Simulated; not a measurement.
# AlBH (doublet): correlated methods under varied settings at distance B1–H3 = 1.434 Å

Aim: run AlBH (doublet) at one geometry under a spread of methods and options, and see what each costs and gives.

Method: the settings change from run to run; program: unnamed code, Gaussian basis.

19 further runs of the same task are left out: 4 for a mislabelled method, 12 that didn't finish, 3 set aside as unsound or not needed.

### Step 1. The system

The geometry derives from a PBE0/def2-TZVP stationary point (not a proven minimum). One bond is set to the value named and the two fragments are kept rigid.

3 atoms, charge 0, spin multiplicity 2.

Atoms are counted from 1 here; the program's logs count them from 0.

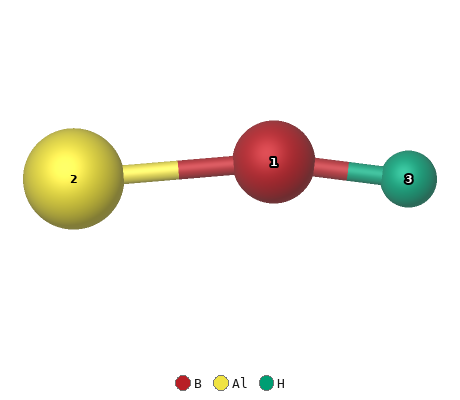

The geometry (boron red, aluminium yellow, hydrogen teal); atoms are numbered from 1 in the order of the file.

### Step 2. HF/6-31G

Input file in.yaml:

```yaml
crystal:
  periodic: [false, false, false]
  atoms:
    - {symbol: B, position_ang: [0.000000, -0.106377, 0.236412]}
    - {symbol: Al, position_ang: [0.000000, -0.047746, -1.882963]}
    - {symbol: H, position_ang: [0.000000, 0.154124, 1.646552]}
basis:
  gaussian: {orbitals: 6-31G}
magnetization: {spin_polarized: false, initial_magnetization: 1}
hamiltonian: {xc: hf}
scf: {lower_state_search: light}
output: {forces: true, orbitals: {seedname: orbitals}}
```

The run is started by

```
$ dft run in.yaml --threads 1 --pin off --events-out ev --progress --plain --max-ram 2393MiB
```

What it wrote:

```text
Functional definition: HF
  name "HF"
  cite "Fock, Z. Phys. 61, 126 (1930) doi:10.1007/BF01340294"
  parent pbe
  exchange = exact_x
  correlation = 0
296 factors; integrals over basis functions are off by at most 3.0e-4 eV
mean field evaluation 1: about -7264.8654 eV, gradient 7.7e0 eV
mean field evaluation 2: about -7264.8662 eV, gradient 7.7e0 eV
mean field evaluation 4: about -7265.5710 eV, gradient 1.4e0 eV
mean field evaluation 8: about -7265.6300 eV, gradient 2.9e-3 eV
mean field evaluation 16: about -7265.6374 eV, gradient 1.5e-1 eV
mean field evaluation 32: about -7265.6447 eV, gradient 3.4e-7 eV
mean field evaluation 64: about -7264.0705 eV, gradient 2.3e0 eV
mean field evaluation 96: about -7265.6300 eV, gradient 1.5e-3 eV
mean field -7265.64472744 eV, -267.0075189024 hartree, gradient 4.1e-9 eV, S^2 0.750000; 3 other end points of the search recorded, 0 dependent functions left out
the calculation of the forces begins
reference -7265.64472744 eV, -267.0075189024 hartree; 10, 9 occupied and 14, 15 virtual orbitals, 296 factors
Total energy: -7265.64472744 eV, -267.0075189024 hartree
Atom 0 at     0.000000    -0.106377     0.236412 Å, force    -0.000000     0.692562     4.372852 eV/Å
Atom 1 at     0.000000    -0.047746    -1.882963 Å, force     0.000000    -0.005836    -0.907127 eV/Å
Atom 2 at     0.000000     0.154124     1.646552 Å, force     0.000000    -0.686726    -3.465725 eV/Å
Dipole moment:    -0.000000     0.026933     0.164623 e Å
```

It took 0.54 s on 1 thread of Arm Neoverse N1, shared host.

### Step 3. NEVPT2(5,5)/STO-3G

Input file in.yaml:

```yaml
crystal:
  periodic: [false, false, false]
  atoms:
    - {symbol: B, position_ang: [0.000000, -0.106377, 0.236412]}
    - {symbol: Al, position_ang: [0.000000, -0.047746, -1.882963]}
    - {symbol: H, position_ang: [0.000000, 0.154124, 1.646552]}
basis:
  gaussian: {orbitals: STO-3G}
magnetization: {spin_polarized: false, initial_magnetization: 1}
correlation: {method: sc_nevpt2, electrons: all, active_space: {window: {electrons: 5, orbitals: 5}, states: [{multiplicity: 2, weights: [0.5, 1]}, {multiplicity: 4, weights: [1]}]}}
output: {forces: true}
```

The command is unchanged.

What it wrote:

```text
Functional definition: HF
  name "HF"
  cite "Fock, Z. Phys. 61, 126 (1930) doi:10.1007/BF01340294"
  parent pbe
  exchange = exact_x
  correlation = 0
238 factors; integrals over basis functions are off by at most 3.4e-8 eV
mean field evaluation 1: about -7175.1911 eV, gradient 1.2e1 eV
mean field evaluation 2: about -7175.2055 eV, gradient 1.2e1 eV
mean field evaluation 4: about -7176.5929 eV, gradient 1.4e0 eV
mean field evaluation 8: about -7176.6116 eV, gradient 3.0e-3 eV
mean field evaluation 16: about -7176.5587 eV, gradient 1.9e-3 eV
mean field evaluation 32: about -7176.5585 eV, gradient 5.2e-2 eV
mean field evaluation 64: about -7176.5587 eV, gradient 1.9e-3 eV
mean field evaluation 96: about -7176.6140 eV, gradient 2.5e-1 eV
mean field -7176.61155903 eV, -263.7356103124 hartree, gradient 3.4e-6 eV, S^2 0.750000; 10 other end points of the search recorded, 0 dependent functions left out
reference -7176.61155903 eV, -263.7356103124 hartree; 10, 9 occupied and 5, 6 virtual orbitals, 238 factors
state -7177.49480536 eV, -263.7680690164 hartree
state -7177.49251508 eV, -263.7679848499 hartree
state -7177.49480536 eV, -263.7680690164 hartree; corrected -7178.51536265 eV, -263.8055738048 hartree
state -7177.49251508 eV, -263.7679848499 hartree; corrected -7178.49701442 eV, -263.8048995199 hartree
state -7175.76637319 eV, -263.7045503056 hartree
state -7175.76637319 eV, -263.7045503056 hartree; corrected -7176.93265909 eV, -263.7474105221 hartree
state -7177.16735983 eV, -263.7560356152 hartree
state -7177.12903289 eV, -263.7546271259 hartree
state -7177.16735983 eV, -263.7560356152 hartree; corrected -7178.33420303 eV, -263.7989163116 hartree
state -7177.12903289 eV, -263.7546271259 hartree; corrected -7178.32274671 eV, -263.7984952998 hartree
state -7175.63114649 eV, -263.6995808159 hartree
state -7175.63114649 eV, -263.6995808159 hartree; corrected -7177.03598501 eV, -263.7512076793 hartree
state -7177.49480536 eV, -263.7680690164 hartree; corrected -7178.51536265 eV, -263.8055738048 hartree
state -7177.49251508 eV, -263.7679848499 hartree; corrected -7178.49701442 eV, -263.8048995199 hartree
state -7175.76637319 eV, -263.7045503056 hartree; corrected -7176.93265909 eV, -263.7474105221 hartree
2 active orbitals were swapped for others, from the solution at -7176.53527190 eV, -263.7328068121 hartree to that at -7176.79960242 eV, -263.7425207793 hartree; typed "places" are swapped only where nearly empty or full, and so, without "given_window_search", are "orbital_numbers", "shells" and a window whose orbitals a file names under [Active]
the calculation of the forces begins
WARN: the results are in doubt because close orbitals or states may skew the forces
Total energy: -7177.87494194 eV, -263.7820387777 hartree
Atom 0 at     0.000000    -0.106377     0.236412 Å, force     0.000000     0.638078     2.000073 eV/Å
Atom 1 at     0.000000    -0.047746    -1.882963 Å, force    -0.000000     0.010492     2.059691 eV/Å
Atom 2 at     0.000000     0.154124     1.646552 Å, force    -0.000000    -0.648570    -4.059764 eV/Å
Dipole moment:    -0.000000    -0.006507    -0.752572 e Å
In doubt: close orbitals or states may skew the forces
```

It took 1.2 s on 1 thread of Arm Neoverse N1, shared host.

From the report: 48 determinants; active occupations (of the averaged states) 1.95, 1.58, 0.81, 0.61, 0.05. Mind the lines of doubt at the end of the log.

### Step 4. CASSCF(3,3)/6-31G*

Input file in.yaml:

```yaml
crystal:
  periodic: [false, false, false]
  atoms:
    - {symbol: B, position_ang: [0.000000, -0.106377, 0.236412]}
    - {symbol: Al, position_ang: [0.000000, -0.047746, -1.882963]}
    - {symbol: H, position_ang: [0.000000, 0.154124, 1.646552]}
basis:
  gaussian: {orbitals: "6-31G*", point_charges: [{charge: 0.50, position_ang: [3.209, 0.085, -0.938]}]}
magnetization: {spin_polarized: false, initial_magnetization: 1}
correlation: {active_space: {window: {electrons: 3, orbitals: 3}}}
output: {forces: true}
```

The command is unchanged.

What it wrote:

```text
Functional definition: HF
  name "HF"
  cite "Fock, Z. Phys. 61, 126 (1930) doi:10.1007/BF01340294"
  parent pbe
  exchange = exact_x
  correlation = 0
336 factors; integrals over basis functions are off by at most 1.3e-3 eV
mean field evaluation 1: about -7265.3358 eV, gradient 8.3e0 eV
mean field evaluation 2: about -7265.3448 eV, gradient 8.3e0 eV
mean field evaluation 4: about -7266.0590 eV, gradient 1.3e0 eV
mean field evaluation 8: about -7266.1049 eV, gradient 2.3e-1 eV
mean field evaluation 16: about -7254.2859 eV, gradient 2.5e1 eV
mean field evaluation 32: about -7259.1018 eV, gradient 5.0e0 eV
mean field evaluation 64: about -7265.9006 eV, gradient 9.9e-4 eV
mean field -7266.10679252 eV, -267.0244994809 hartree, gradient 2.8e-6 eV, S^2 0.750000; 7 other end points of the search recorded, 0 dependent functions left out
reference -7266.10679252 eV, -267.0244994809 hartree; 10, 9 occupied and 26, 27 virtual orbitals, 336 factors
state -7266.65680955 eV, -267.0447122340 hartree
the calculation of the forces begins
Total energy: -7266.65680955 eV, -267.0447122340 hartree
Atom 0 at     0.000000    -0.106377     0.236412 Å, force     0.105286     0.737490     3.365855 eV/Å
Atom 1 at     0.000000    -0.047746    -1.882963 Å, force     0.004799    -0.067175    -0.461907 eV/Å
Atom 2 at     0.000000     0.154124     1.646552 Å, force    -0.047648    -0.662811    -2.902690 eV/Å
Dipole moment:    -0.305516    -0.080329     0.219716 e Å
```

Wall time 1.3 s (1 thread of Arm Neoverse N1, shared host).

From the report: 9 determinants; active occupations 1.96, 1.00, 0.04.

### Step 5. MRCISD+Q(relaxed)(5,4)/cc-pVDZ

Input file in.yaml:

```yaml
crystal:
  periodic: [false, false, false]
  atoms:
    - {symbol: B, position_ang: [0.000000, -0.106377, 0.236412]}
    - {symbol: Al, position_ang: [0.000000, -0.047746, -1.882963]}
    - {symbol: H, position_ang: [0.000000, 0.154124, 1.646552]}
basis:
  gaussian: {orbitals: cc-pVDZ}
magnetization: {spin_polarized: false, initial_magnetization: 1}
correlation: {method: fic_mrcisd_q_relaxed, electrons: outside_noble_gas, active_space: {window: {electrons: 5, orbitals: 4}, states: [{multiplicity: 2, weights: [0.5, 1]}, {multiplicity: 4, weights: [1]}], root: 0}}
scf: {lower_state_search: off}
```

The command is unchanged.

What it wrote:

```text
Functional definition: HF
  name "HF"
  cite "Fock, Z. Phys. 61, 126 (1930) doi:10.1007/BF01340294"
  parent pbe
  exchange = exact_x
  correlation = 0
these checks for a lower state are left out or cut short: stability, starts, cluster_reference, orbital_swaps, neighbouring_geometries, increment
660 factors; integrals over basis functions are off by at most 1.8e-7 eV
mean field evaluation 1: about -7265.8242 eV, gradient 8.2e0 eV
mean field evaluation 2: about -7265.8344 eV, gradient 8.3e0 eV
mean field evaluation 4: about -7266.6067 eV, gradient 9.9e-1 eV
mean field evaluation 8: about -7266.6321 eV, gradient 1.4e-1 eV
mean field evaluation 16: about -7266.6330 eV, gradient 1.6e-6 eV
mean field -7266.63297455 eV, -267.0438363141 hartree, gradient 1.6e-6 eV, S^2 0.750000; 0 other end points of the search recorded, 0 dependent functions left out
reference -7266.63297455 eV, -267.0438363141 hartree; 10, 9 occupied and 27, 28 virtual orbitals, 660 factors
state -7266.79296775 eV, -267.0497159557 hartree
state -7266.78702875 eV, -267.0494977012 hartree
contracted CI cycle   1: correlation 0.00000000 eV, 0.0000000000 hartree, residual 1.19e1 eV
contracted CI cycle   2: correlation -3.32910982 eV, -0.1223425292 hartree, residual 2.42e0 eV
contracted CI cycle   3: correlation -3.48629316 eV, -0.1281189104 hartree, residual 9.28e-1 eV
contracted CI cycle   4: correlation -3.50880483 eV, -0.1289461992 hartree, residual 4.22e-1 eV
contracted CI cycle   5: correlation -3.51375222 eV, -0.1291280125 hartree, residual 1.69e-1 eV
contracted CI cycle   6: correlation -3.51456530 eV, -0.1291578926 hartree, residual 7.30e-2 eV
contracted CI cycle   7: correlation -3.51473556 eV, -0.1291641495 hartree, residual 3.16e-2 eV
contracted CI cycle   8: correlation -3.51476779 eV, -0.1291653340 hartree, residual 1.32e-2 eV
contracted CI cycle   9: correlation -3.51477317 eV, -0.1291655316 hartree, residual 5.50e-3 eV
contracted CI cycle  10: correlation -3.51477416 eV, -0.1291655678 hartree, residual 2.54e-3 eV
contracted CI cycle  11: correlation -3.51477437 eV, -0.1291655755 hartree, residual 1.10e-3 eV
contracted CI cycle  12: correlation -3.51477440 eV, -0.1291655769 hartree, residual 4.42e-4 eV
state -7266.79296775 eV, -267.0497159557 hartree; corrected -7270.71489378 eV, -267.1938440788 hartree
contracted CI cycle   1: correlation 0.00000000 eV, 0.0000000000 hartree, residual 1.19e1 eV
contracted CI cycle   2: correlation -3.33239139 eV, -0.1224631248 hartree, residual 2.43e0 eV
contracted CI cycle   3: correlation -3.49115094 eV, -0.1282974305 hartree, residual 9.22e-1 eV
contracted CI cycle   4: correlation -3.51384116 eV, -0.1291312810 hartree, residual 4.10e-1 eV
contracted CI cycle   5: correlation -3.51847923 eV, -0.1293017270 hartree, residual 1.68e-1 eV
contracted CI cycle   6: correlation -3.51930534 eV, -0.1293320859 hartree, residual 7.62e-2 eV
contracted CI cycle   7: correlation -3.51948644 eV, -0.1293387410 hartree, residual 3.30e-2 eV
contracted CI cycle   8: correlation -3.51952310 eV, -0.1293400882 hartree, residual 1.61e-2 eV
contracted CI cycle   9: correlation -3.51953136 eV, -0.1293403917 hartree, residual 7.56e-3 eV
contracted CI cycle  10: correlation -3.51953339 eV, -0.1293404664 hartree, residual 3.56e-3 eV
contracted CI cycle  11: correlation -3.51953382 eV, -0.1293404823 hartree, residual 1.61e-3 eV
contracted CI cycle  12: correlation -3.51953391 eV, -0.1293404855 hartree, residual 7.19e-4 eV
state -7266.78702875 eV, -267.0494977012 hartree; corrected -7270.71551169 eV, -267.1938667866 hartree
state -7265.98286021 eV, -267.0199450527 hartree
contracted CI cycle   1: correlation 0.00000000 eV, 0.0000000000 hartree, residual 1.19e1 eV
contracted CI cycle   2: correlation -3.41701275 eV, -0.1255729023 hartree, residual 2.61e0 eV
contracted CI cycle   3: correlation -3.64889040 eV, -0.1340942491 hartree, residual 9.97e-1 eV
contracted CI cycle   4: correlation -3.68335180 eV, -0.1353606820 hartree, residual 3.63e-1 eV
contracted CI cycle   5: correlation -3.68928501 eV, -0.1355787234 hartree, residual 1.69e-1 eV
contracted CI cycle   6: correlation -3.69067915 eV, -0.1356299572 hartree, residual 8.46e-2 eV
contracted CI cycle   7: correlation -3.69092793 eV, -0.1356390996 hartree, residual 2.77e-2 eV
contracted CI cycle   8: correlation -3.69095286 eV, -0.1356400160 hartree, residual 9.77e-3 eV
contracted CI cycle   9: correlation -3.69095625 eV, -0.1356401404 hartree, residual 4.07e-3 eV
contracted CI cycle  10: correlation -3.69095685 eV, -0.1356401625 hartree, residual 1.64e-3 eV
contracted CI cycle  11: correlation -3.69095695 eV, -0.1356401660 hartree, residual 6.23e-4 eV
contracted CI cycle  12: correlation -3.69095696 eV, -0.1356401665 hartree, residual 2.09e-4 eV
state -7265.98286021 eV, -267.0199450527 hartree; corrected -7270.23208601 eV, -267.1761012204 hartree
an earlier search ended where averaged states of different weights were degenerate, so these states were given the mean of their weights and the orbitals were optimised with it; in the result, neighbours among these states lie up to 5.9e-3 eV apart
Total energy: -7270.71489378 eV, -267.1938440788 hartree
Checks for a lower state left out: stability, starts, cluster_reference, orbital_swaps, neighbouring_geometries, increment
```

Run time: 3.2 s. Hardware: 1 thread of Arm Neoverse N1, shared host.

From the report: 12 determinants; active occupations (of the averaged states) 1.99, 1.59, 0.71, 0.71.

### Step 6. MRCISD+Q(relaxed)(7,6)/6-31G

Input file in.yaml:

```yaml
crystal:
  periodic: [false, false, false]
  atoms:
    - {symbol: B, position_ang: [0.000000, -0.106377, 0.236412]}
    - {symbol: Al, position_ang: [0.000000, -0.047746, -1.882963]}
    - {symbol: H, position_ang: [0.000000, 0.154124, 1.646552]}
basis:
  gaussian: {orbitals: 6-31G}
magnetization: {spin_polarized: false, initial_magnetization: 1}
correlation: {method: fic_mrcisd_q_relaxed, electrons: outside_noble_gas, active_space: {window: {electrons: 7, orbitals: 6}}}
accuracy: high
```

The command is unchanged.

What it wrote:

```text
Functional definition: HF
  name "HF"
  cite "Fock, Z. Phys. 61, 126 (1930) doi:10.1007/BF01340294"
  parent pbe
  exchange = exact_x
  correlation = 0
518 factors; integrals over basis functions are off by at most 3.9e-9 eV
mean field evaluation 1: about -7264.8652 eV, gradient 7.7e0 eV
mean field evaluation 2: about -7264.8661 eV, gradient 7.7e0 eV
mean field evaluation 4: about -7265.5711 eV, gradient 1.4e0 eV
mean field evaluation 8: about -7265.6301 eV, gradient 2.9e-3 eV
mean field evaluation 16: about -7265.6313 eV, gradient 5.6e-2 eV
mean field evaluation 32: about -7265.6448 eV, gradient 1.1e-8 eV
mean field evaluation 64: about -7265.6301 eV, gradient 6.2e-9 eV
mean field evaluation 96: about -7263.0366 eV, gradient 4.2e0 eV
mean field evaluation 128: about -7265.6301 eV, gradient 9.6e-9 eV
mean field -7265.64475190 eV, -267.0075198015 hartree, gradient 2.0e-8 eV, S^2 0.750000; 9 other end points of the search recorded, 0 dependent functions left out
reference -7265.64475190 eV, -267.0075198015 hartree; 10, 9 occupied and 14, 15 virtual orbitals, 518 factors
state -7266.61526561 eV, -267.0431855226 hartree
contracted CI cycle   1: correlation -0.00000000 eV, -0.0000000000 hartree, residual 6.98e0 eV
contracted CI cycle   2: correlation -1.39925077 eV, -0.0514215173 hartree, residual 2.20e0 eV
contracted CI cycle   3: correlation -1.54740109 eV, -0.0568659414 hartree, residual 9.99e-1 eV
contracted CI cycle   4: correlation -1.57836782 eV, -0.0580039473 hartree, residual 5.56e-1 eV
contracted CI cycle   5: correlation -1.58813337 eV, -0.0583628247 hartree, residual 3.17e-1 eV
contracted CI cycle   6: correlation -1.59165048 eV, -0.0584920763 hartree, residual 1.81e-1 eV
contracted CI cycle   7: correlation -1.59291523 eV, -0.0585385551 hartree, residual 1.09e-1 eV
contracted CI cycle   8: correlation -1.59333005 eV, -0.0585537994 hartree, residual 6.79e-2 eV
contracted CI cycle   9: correlation -1.59349586 eV, -0.0585598927 hartree, residual 4.36e-2 eV
contracted CI cycle  10: correlation -1.59355435 eV, -0.0585620423 hartree, residual 2.35e-2 eV
contracted CI cycle  11: correlation -1.59357113 eV, -0.0585626588 hartree, residual 1.30e-2 eV
contracted CI cycle  12: correlation -1.59357651 eV, -0.0585628564 hartree, residual 6.81e-3 eV
contracted CI cycle  13: correlation -1.59357782 eV, -0.0585629049 hartree, residual 3.44e-3 eV
contracted CI cycle  14: correlation -1.59357814 eV, -0.0585629163 hartree, residual 1.53e-3 eV
contracted CI cycle  15: correlation -1.59357821 eV, -0.0585629189 hartree, residual 7.20e-4 eV
contracted CI cycle  16: correlation -1.59357822 eV, -0.0585629195 hartree, residual 3.85e-4 eV
contracted CI cycle  17: correlation -1.59357823 eV, -0.0585629197 hartree, residual 2.00e-4 eV
contracted CI cycle  18: correlation -1.59357823 eV, -0.0585629197 hartree, residual 1.09e-4 eV
contracted CI cycle  19: correlation -1.59357823 eV, -0.0585629197 hartree, residual 7.14e-5 eV
contracted CI cycle  20: correlation -1.59357823 eV, -0.0585629197 hartree, residual 5.15e-5 eV
contracted CI cycle  21: correlation -1.59357823 eV, -0.0585629197 hartree, residual 3.44e-5 eV
contracted CI cycle  22: correlation -1.59357823 eV, -0.0585629197 hartree, residual 2.05e-5 eV
contracted CI cycle  23: correlation -1.59357823 eV, -0.0585629197 hartree, residual 1.35e-5 eV
contracted CI cycle  24: correlation -1.59357823 eV, -0.0585629197 hartree, residual 9.44e-6 eV
contracted CI cycle  25: correlation -1.59357823 eV, -0.0585629197 hartree, residual 6.81e-6 eV
contracted CI cycle  26: correlation -1.59357823 eV, -0.0585629197 hartree, residual 3.95e-6 eV
state -7266.61526561 eV, -267.0431855226 hartree; corrected -7268.32485796 eV, -267.1060118826 hartree
state -7266.32025074 eV, -267.0323439261 hartree
contracted CI cycle   1: correlation 0.00000000 eV, 0.0000000000 hartree, residual 8.15e0 eV
contracted CI cycle   2: correlation -1.71107289 eV, -0.0628807688 hartree, residual 1.98e0 eV
contracted CI cycle   3: correlation -1.84093295 eV, -0.0676530381 hartree, residual 8.25e-1 eV
contracted CI cycle   4: correlation -1.86079258 eV, -0.0683828659 hartree, residual 4.02e-1 eV
contracted CI cycle   5: correlation -1.86602110 eV, -0.0685750106 hartree, residual 1.63e-1 eV
contracted CI cycle   6: correlation -1.86711131 eV, -0.0686150749 hartree, residual 9.27e-2 eV
contracted CI cycle   7: correlation -1.86744624 eV, -0.0686273835 hartree, residual 4.64e-2 eV
contracted CI cycle   8: correlation -1.86752989 eV, -0.0686304576 hartree, residual 2.12e-2 eV
contracted CI cycle   9: correlation -1.86754781 eV, -0.0686311161 hartree, residual 1.02e-2 eV
contracted CI cycle  10: correlation -1.86755174 eV, -0.0686312605 hartree, residual 5.33e-3 eV
contracted CI cycle  11: correlation -1.86755287 eV, -0.0686313022 hartree, residual 2.88e-3 eV
contracted CI cycle  12: correlation -1.86755318 eV, -0.0686313134 hartree, residual 1.46e-3 eV
contracted CI cycle  13: correlation -1.86755326 eV, -0.0686313166 hartree, residual 8.12e-4 eV
contracted CI cycle  14: correlation -1.86755329 eV, -0.0686313177 hartree, residual 5.36e-4 eV
contracted CI cycle  15: correlation -1.86755331 eV, -0.0686313182 hartree, residual 3.56e-4 eV
contracted CI cycle  16: correlation -1.86755331 eV, -0.0686313184 hartree, residual 2.15e-4 eV
contracted CI cycle  17: correlation -1.86755331 eV, -0.0686313184 hartree, residual 9.96e-5 eV
contracted CI cycle  18: correlation -1.86755332 eV, -0.0686313185 hartree, residual 4.46e-5 eV
contracted CI cycle  19: correlation -1.86755332 eV, -0.0686313185 hartree, residual 2.01e-5 eV
contracted CI cycle  20: correlation -1.86755332 eV, -0.0686313185 hartree, residual 7.80e-6 eV
contracted CI cycle  21: correlation -1.86755332 eV, -0.0686313185 hartree, residual 3.18e-6 eV
state -7266.32025074 eV, -267.0323439261 hartree; corrected -7268.31582807 eV, -267.1056800401 hartree
state -7266.61526561 eV, -267.0431855226 hartree; corrected -7268.32485796 eV, -267.1060118826 hartree
Total energy: -7268.32485796 eV, -267.1060118826 hartree
```

Run time: 4.8 s. Hardware: 1 thread of Arm Neoverse N1, shared host.

From the report: 300 determinants; active occupations 1.99, 1.96, 1.95, 1.00, 0.06, 0.04.

[end of part 1 of 2]
